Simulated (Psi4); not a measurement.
# A workflow on Cl2 (chlorine)

We compute a geometry optimisation (BP86/def2-TZVP), then vibrational wavenumbers, then the energy (CCSD(T)/cc-pVDZ), then the vertical excitations (TDA-BP86/def2-TZVP) of Cl2 (chlorine). 

The calculation is run with Psi4 1.11.

**The experiment to reproduce.**

From Huber and Herzberg, Constants of Diatomic Molecules, for the gas: bond length 1.9879 Å; harmonic wavenumber 559.72 cm⁻¹.

How close the calculation comes is told below.

## 1. Starting point

The species is Cl2 (2 atoms), meant as a singlet with charge 0. SMILES: `ClCl`. The coordinates come from a GFN2-xTB relaxation. The run starts from this shape.

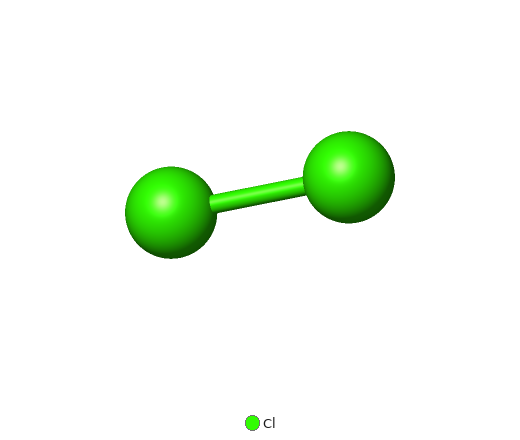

The structure, seen from a chosen angle (chlorine green).

## 2. A geometry optimisation at BP86/def2-TZVP (density fitting) (run 1)

job.inp reads:

```
memory 1600 mb

molecule geom {
  0 1
  Cl     0.859850    -0.286310     0.440860
  Cl    -0.859850     0.286310    -0.440860
  symmetry c1
}

set globals {
  geom_maxiter 60
}

optimize("bp86/def2-TZVP")
```

On the command line:

```
$ psi4 -i job.inp -o job.out -n 1
```

job.out:

```text
[...]
  Running in c1 symmetry.
[...]
  Nuclear repulsion =   75.873834115185900
[...]
  Multiplicity = 1
[...]
  Nalpha       = 17
  Nbeta        = 17
[...]
    Number of basis functions: 74
[...]
   @DF-RKS iter   1:  -920.45815640157389   -4.46094e-02   4.99228e-03 ADIIS/DIIS
[...]
   @DF-RKS iter   5:  -920.48424008118832   -1.59162e-12   2.15589e-09 DIIS
[...]
  @DF-RKS Final Energy:  -920.48424008118832
   => Energetics <=
    Nuclear Repulsion Energy =             75.8519813765033604
    One-Electron Energy =               -1421.4252481769822225
    Two-Electron Energy =                 481.6461971952458043
    DFT Exchange-Correlation Energy =     -56.5571704759551608
    Empirical Dispersion Energy =           0.0000000000000000
    VV10 Nonlocal Energy =                  0.0000000000000000
    Total Energy =                       -920.4842400811883181
[...]
 Multipole Moments:
 ------------------------------------------------------------------------------------
     Multipole            Electronic (a.u.)      Nuclear  (a.u.)        Total (a.u.)
 ------------------------------------------------------------------------------------
 L = 1.  Multiply by 2.5417464519 to convert [e a0] to [Debye]
 Dipole X            :          0.0000000            0.0000000            0.0000000
 Dipole Y            :         -0.0000000            0.0000000           -0.0000000
 Dipole Z            :         -0.0000000            0.0000000           -0.0000000
 Magnitude           :                                                    0.0000000
[...]
  -Total Gradient:
     Atom            X                  Y                   Z
    ------   -----------------  -----------------  -----------------
       1       -0.000154994325     0.000000000000     0.000000000000
       2        0.000154994325    -0.000000000000    -0.000000000000
[...]
```

On the terminal:

```text
Optimizer: Optimization complete!
```

Wall time 5.7 s (1 thread of Intel Xeon Platinum 8375C at 2.90GHz (Ice Lake), shared host); peak memory 0.32 GiB.

## 3. Vibrational wavenumbers at BP86/def2-TZVP (density fitting) (run 2)

job.inp reads:

```
memory 1.6 GB

molecule {
  0 1
  Cl     0.860098    -0.286392     0.440987
  Cl    -0.860098     0.286392    -0.440987
}

set basis def2-TZVP
set t 600.0
set rotational_symmetry_number 2

E, wfn = freq("bp86", return_wfn=True)
print_variables()
```

On the command line:

```
$ psi4 -i job.inp -o job.out -n 1
```

job.out:

```text
[...]
  Running in d2h symmetry.
[...]
  Nuclear repulsion =   75.851974137259219
[...]
  Multiplicity = 1
[...]
  Nalpha       = 17
  Nbeta        = 17
[...]
    Number of basis functions: 74
[...]
   @DF-RKS iter   1:  -920.45816178347627   -4.51195e-02   1.26406e-02 ADIIS/DIIS
[...]
  Running in c2h symmetry.
[...]
   @DF-RKS iter   8:  -920.48424008155234   -7.27596e-12   4.52644e-09 DIIS
[...]
  @DF-RKS Final Energy:  -920.48424008155234
   => Energetics <=
    Nuclear Repulsion Energy =             75.8519704016316467
    One-Electron Energy =               -1421.4252266187522764
    Two-Electron Energy =                 481.6461865162604568
    DFT Exchange-Correlation Energy =     -56.5571703806922841
    Empirical Dispersion Energy =           0.0000000000000000
    VV10 Nonlocal Energy =                  0.0000000000000000
    Total Energy =                       -920.4842400815523433
[...]
  -Total Gradient:
     Atom            X                  Y                   Z
    ------   -----------------  -----------------  -----------------
       1       -0.000154881342     0.000000000000     0.000000048608
       2        0.000154881342     0.000000000000    -0.000000048608
[...]
  ==> Harmonic Vibrational Analysis <==
[...]
  Freq [cm^-1]                 531.7844
[...]
  IR activ [km/mol]             0.0000
[...]
  Total E_0, Enthalpy at 0 [K]                                                         -920.48302859 [Eh]
[...]
  Total H, Enthalpy at  600.00 [K]                                                     -920.47543893 [Eh]
[...]
  Total G, Gibbs energy at  600.00 [K]                                                 -920.53206110 [Eh]
[...]
```

On the terminal:

```text
Warning: used thermodynamics relations inappropriate for low-frequency modes: ['531.7844']
```

Run time: 12 s. Hardware: 1 thread of Intel Xeon Platinum 8375C at 2.90GHz (Ice Lake), shared host; peak memory 0.32 GiB.

## 4. The energy at CCSD(T)/cc-pVDZ (run 3)

job.py reads:

```python
import psi4

psi4.set_memory('1600 MB')
psi4.set_num_threads(1)
psi4.set_output_file('cl2.out', False)

geom = psi4.geometry("""
0 1
Cl     0.860098    -0.286392     0.440987
Cl    -0.860098     0.286392    -0.440987
units angstrom
symmetry c1
""")

psi4.set_options({
    'basis': 'cc-pVDZ',
    'reference': 'rhf',
    'scf_type': 'pk',
    'freeze_core': True,
})

result, w = psi4.energy("ccsd(t)", return_wfn=True)
print(f'ccsd(t) energy: {result:.10f} Eh')
```

On the command line:

```
$ python job.py
```

cl2.out:

```text
[...]
  Running in c1 symmetry.
[...]
  Nuclear repulsion =   75.851974137259205
[...]
  Multiplicity = 1
[...]
  Nalpha       = 17
  Nbeta        = 17
[...]
    Number of basis functions: 36
[...]
   @RHF iter   1:  -918.94810629680194   -1.69894e-01   4.01827e-03 ADIIS/DIIS
[...]
   @RHF iter   8:  -918.96094853428883   -3.86535e-12   6.42528e-09 DIIS
[...]
  @RHF Final Energy:  -918.96094853428883
   => Energetics <=
    Nuclear Repulsion Energy =             75.8519741372592051
    One-Electron Energy =               -1420.8501169532328277
    Two-Electron Energy =                 426.0371942816847195
    Total Energy =                       -918.9609485342888320
[...]
 Multipole Moments:
 ------------------------------------------------------------------------------------
     Multipole            Electronic (a.u.)      Nuclear  (a.u.)        Total (a.u.)
 ------------------------------------------------------------------------------------
 L = 1.  Multiply by 2.5417464519 to convert [e a0] to [Debye]
 Dipole X            :          0.0000000            0.0000000            0.0000000
 Dipole Y            :         -0.0000000            0.0000000           -0.0000000
 Dipole Z            :          0.0000000            0.0000000            0.0000000
 Magnitude           :                                                    0.0000000
[...]
      * MP2 total energy                      = -919.231890816502073
[...]
      * CCSD total energy                     = -919.257500902423658
[...]
      * CCSD(T) total energy                  = -919.263894150152510
```

On the terminal:

```text
ccsd(t) energy: -919.2638941502 Eh
```

It took 7.8 s on 1 thread of Intel Xeon Platinum 8375C at 2.90GHz (Ice Lake), shared host; peak memory 0.27 GiB.

## 5. The excited states at TDA-BP86/def2-TZVP (density fitting, save jk yes) (run 4)

calc.py reads:

```python
import psi4

psi4.set_memory(1600000000)
psi4.set_num_threads(1)
psi4.set_output_file('output.dat', False)

geom = psi4.geometry("""
0 1
Cl     0.860098    -0.286392     0.440987
Cl    -0.860098     0.286392    -0.440987
symmetry c1
""")

psi4.set_options(dict(basis='def2-TZVP', reference='rks', save_jk=True))

from psi4.driver.procrouting.response.scf_response import tdscf_excitations
energy_value, wavefunction = psi4.energy("bp86", return_wfn=True)
states = tdscf_excitations(wavefunction, states=6, tda=True)
for k, s in enumerate(states, 1):
    print(f"root {k}: {s['EXCITATION ENERGY'] * 27.211386:.4f} eV  f = {s['OSCILLATOR STRENGTH (LEN)']:.4f}  {s['SYMMETRY']}")
print(f'bp86 energy: {energy_value:.10f} Eh')
for k, v in sorted(psi4.core.scalar_variables().items()):
    print(f'{k:45s} {v:18.10f}')
```

On the command line:

```
$ python calc.py
```

output.dat:

```text
[...]
  Running in c1 symmetry.
[...]
  Nuclear repulsion =   75.851974137259205
[...]
  Multiplicity = 1
[...]
  Nalpha       = 17
  Nbeta        = 17
[...]
    Number of basis functions: 74
[...]
   @DF-RKS iter   1:  -920.45816178346684   -4.51195e-02   4.99191e-03 DIIS/ADIIS
[...]
   @DF-RKS iter   6:  -920.48424008169570   -6.18975e-08   2.72144e-07 DIIS
[...]
  @DF-RKS Final Energy:  -920.48424008169570
   => Energetics <=
    Nuclear Repulsion Energy =             75.8519741372592051
    One-Electron Energy =               -1421.4253681686930122
    Two-Electron Energy =                 481.6463370789547866
    DFT Exchange-Correlation Energy =     -56.5571831292166465
    Empirical Dispersion Energy =           0.0000000000000000
    VV10 Nonlocal Energy =                  0.0000000000000000
    Total Energy =                       -920.4842400816957024
[...]
 Multipole Moments:
 ------------------------------------------------------------------------------------
     Multipole            Electronic (a.u.)      Nuclear  (a.u.)        Total (a.u.)
 ------------------------------------------------------------------------------------
 L = 1.  Multiply by 2.5417464519 to convert [e a0] to [Debye]
 Dipole X            :         -0.0000000            0.0000000           -0.0000000
 Dipole Y            :         -0.0000000            0.0000000           -0.0000000
 Dipole Z            :          0.0000000            0.0000000            0.0000000
 Magnitude           :                                                    0.0000000
[...]
                                    Excitation Energy         Total Energy        Oscillator Strength             Rotatory Strength
[...]
Excited State    1 (1 A):   0.12435 au   366.41 nm f = 0.0002
[...]
Excited State    3 (1 A):   0.21723 au   209.75 nm f = 0.0000
[...]
```

The script printed:

```text
root 1: 3.3838 eV  f = 0.0002  A
root 2: 3.3838 eV  f = 0.0002  A
root 3: 5.9110 eV  f = 0.0000  A
root 4: 5.9110 eV  f = 0.0000  A
root 5: 10.1102 eV  f = 0.6605  A
root 6: 12.6970 eV  f = 0.0000  A
bp86 energy: -920.4842400817 Eh
CURRENT ENERGY                                   -920.4842400817
CURRENT REFERENCE ENERGY                         -920.4842400817
DD SOLVATION ENERGY                                 0.0000000000
DFT FUNCTIONAL TOTAL ENERGY                      -920.4842400817
DFT TOTAL ENERGY                                 -920.4842400817
DFT VV10 ENERGY                                     0.0000000000
DFT XC ENERGY                                     -56.5571831292
GRID ELECTRONS ALPHA                               17.0000002754
GRID ELECTRONS BETA                                17.0000002754
GRID ELECTRONS TOTAL                               34.0000005508
NUCLEAR REPULSION ENERGY                           75.8519741373
ONE-ELECTRON ENERGY                             -1421.4253681687
PCM POLARIZATION ENERGY                             0.0000000000
PE ENERGY                                           0.0000000000
SCF ITERATION ENERGY                             -920.4842400817
SCF ITERATIONS                                      6.0000000000
SCF TOTAL ENERGY                                 -920.4842400817
TWO-ELECTRON ENERGY                               481.6463370790
XC GRID RADIAL POINTS                              75.0000000000
XC GRID SPHERICAL POINTS                          302.0000000000
XC GRID TOTAL POINTS                            40682.0000000000
```

Run time: 6 s. Hardware: 1 thread of Intel Xeon Platinum 8375C at 2.90GHz (Ice Lake), shared host; peak memory 0.29 GiB.

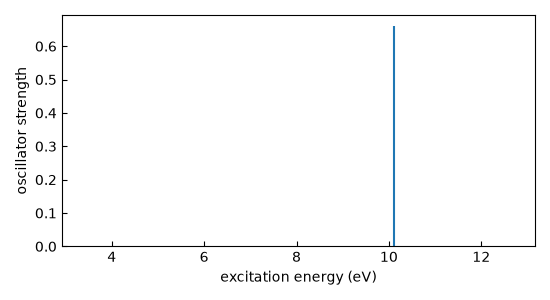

Vertical excitations as sticks.

The roots found:

| excited state | energy (eV) | strength | label |
| --- | --- | --- | --- |
| 1 | 3.384 | 0.0002 | A 1 |
| 2 | 3.384 | 0.0002 | A 1 |
| 3 | 5.911 | 0.0000 | A 1 |
| 4 | 5.911 | 0.0000 | A 1 |
| 5 | 10.110 | 0.6605 | A 1 |
| 6 | 12.697 | 0.0000 | A 1 |

## 6. Summary of results

```
                                                                     quantity             value
                               run 1, BP86/def2-TZVP: total energy at the end     -920.48424 Eh
                                         run 1, BP86/def2-TZVP: dipole moment            0.00 D
                                           run 1, BP86/def2-TZVP: HOMO energy          -7.40 eV
                                           run 1, BP86/def2-TZVP: LUMO energy          -4.47 eV
                                         run 1, BP86/def2-TZVP: HOMO–LUMO gap           2.92 eV
                                           run 1, BP86/def2-TZVP: bond length           2.016 Å
                                   run 2, BP86/def2-TZVP: harmonic wavenumber          532 cm⁻¹
                                     run 2, BP86/def2-TZVP: zero-point energy        3.2 kJ/mol
run 2, BP86/def2-TZVP: ideal-gas entropy at 600 K (symmetry number 2 as used)  59.2 cal/(mol K)
                                         run 3, CCSD(T)/cc-pVDZ: total energy     -919.26389 Eh
                  run 3, CCSD(T)/cc-pVDZ: HOMO energy (Hartree–Fock orbitals)         -12.18 eV
                  run 3, CCSD(T)/cc-pVDZ: LUMO energy (Hartree–Fock orbitals)           0.86 eV
                run 3, CCSD(T)/cc-pVDZ: HOMO–LUMO gap (Hartree–Fock orbitals)          13.04 eV
         run 3, CCSD(T)/cc-pVDZ: correlation energy (10 core orbitals frozen)        -302.9 mEh
                                       run 3, CCSD(T)/cc-pVDZ: (T) correction         -6.39 mEh
                                        run 3, CCSD(T)/cc-pVDZ: T1 diagnostic             0.007
                 run 4, TDA-BP86/def2-TZVP: ground-state or mean-field energy     -920.48424 Eh
            run 4, TDA-BP86/def2-TZVP: dipole moment (BP86 Kohn–Sham density)            0.00 D
             run 4, TDA-BP86/def2-TZVP: HOMO energy (BP86 Kohn–Sham orbitals)          -7.40 eV
             run 4, TDA-BP86/def2-TZVP: LUMO energy (BP86 Kohn–Sham orbitals)          -4.47 eV
           run 4, TDA-BP86/def2-TZVP: HOMO–LUMO gap (BP86 Kohn–Sham orbitals)           2.92 eV
                          run 4, TDA-BP86/def2-TZVP: lowest excitation energy           3.38 eV
```

What this shows: The optimisation (run 1, BP86/def2-TZVP) took 2 steps and changed the energy by -0.000 eV. The one mode (run 2, BP86/def2-TZVP) is real, so the shape is a minimum at this level. At BP86/def2-TZVP: The measured harmonic wavenumber is 560 cm⁻¹ (Huber and Herzberg, Constants of Diatomic Molecules); the computed value is 28 cm⁻¹ (5 %) too low. The triples (run 3, CCSD(T)/cc-pVDZ) make up 2.1 % of the correlation energy. The brightest of the 6 transitions from the ground state lies at 10.11 eV (123 nm, f = 0.661); the lowest, at 3.38 eV, has f = 0.000. Roots above 7.4 eV lie over the negative of the HOMO energy, where those of Rydberg kind are poorly described; valence roots are less touched.
